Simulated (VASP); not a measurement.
# Band structure of InSe, by element

InSe (space group P6̄m2, No. 187); a = 4.047 Å and c = 18.052 Å. Computed with TB-mBJ and spin–orbit coupling in VASP (5 × 5 × 1 k-points). The size of the dots shows how much of each state lies on each element, as shares of the weight projected on atoms.

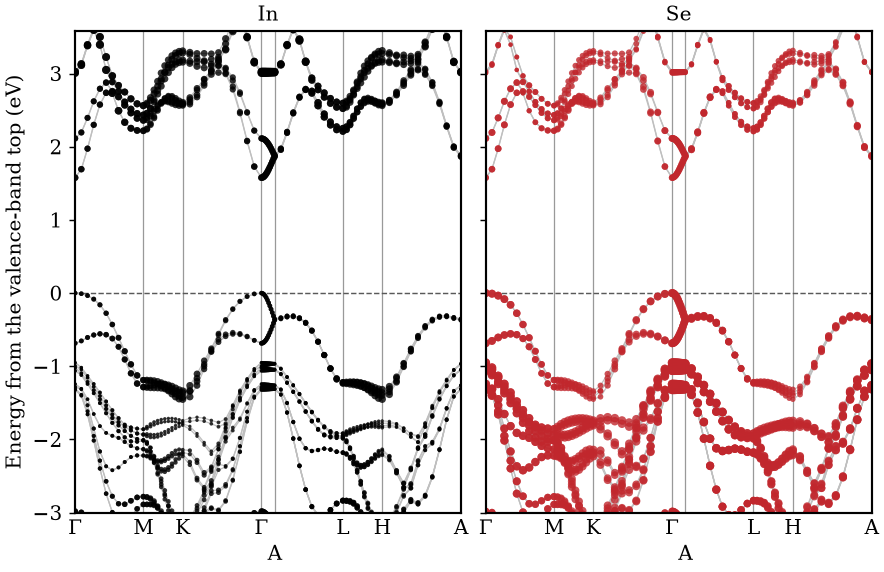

At the valence-band top, at Γ, 76 % of the weight lies on Se and 24 % on In. At the conduction-band bottom, at Γ, 51 % of the weight lies on In and 49 % on Se. Both band edges lie at Γ on this path. The gap is 1.58 eV and direct on this path, to within 0.01 eV.

Run time: 8 min on 8 MPI ranks of Intel Xeon 6975P-C (Granite Rapids), shared host (VASP, SCF and bands, TB-mBJ, spin-orbit, InSe, 8 atoms, k-mesh 5×5×1, cutoff 400 eV).
